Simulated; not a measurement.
# Spin waves in Fe

Fe (space group Im3̄m, No. 229), a = 2.886 Å. Magnons computed with PBE, from exchange couplings between the atomic moments.

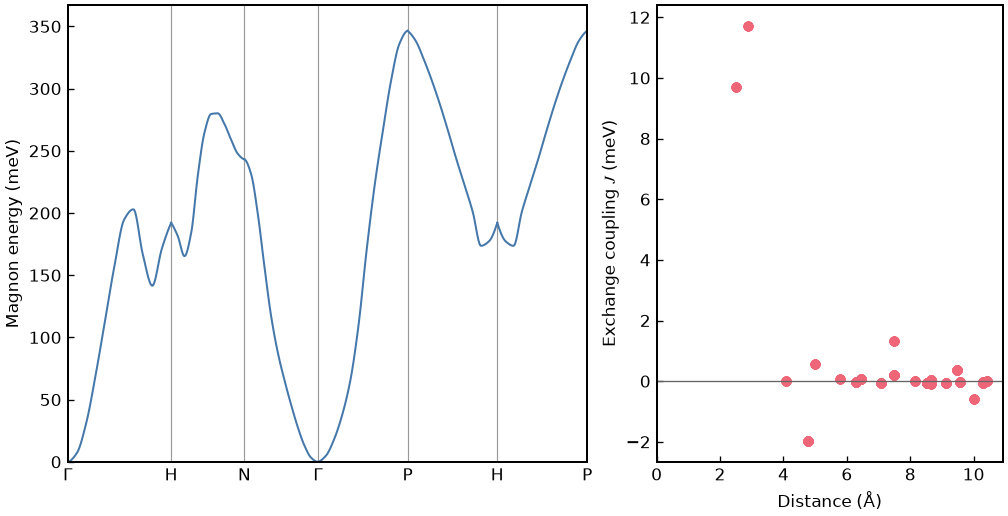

The order computed is ferromagnetic, with moments of 2.33 μB on Fe. Of the magnetic orders that were compared for this material it has the lowest energy; the real crystal may still order differently. The one branch reaches up to 346.4 meV, at P. From Γ towards H the energy starts as the square of the wavevector, as it should in a ferromagnet. The right-hand panel shows the strongest couplings. The largest, 11.7 meV between Fe atoms 2.89 Å apart, favours parallel moments. Energies are minus the sum of J e·e′ over all pairs, each counted twice, with unit vectors e. The calculation is adiabatic: no gap from magnetic anisotropy, and no damping, which in a metal can wash out the upper branches.

Run time: 7.6 min on 2 threads of Arm Neoverse V2, shared host (SCF, exchange couplings and bands, from a saved state, PBE, spin-polarised, Fe, 1 atom, k-mesh 22×22×22, cutoff 420 eV). The earlier runs whose files it reads are not counted.
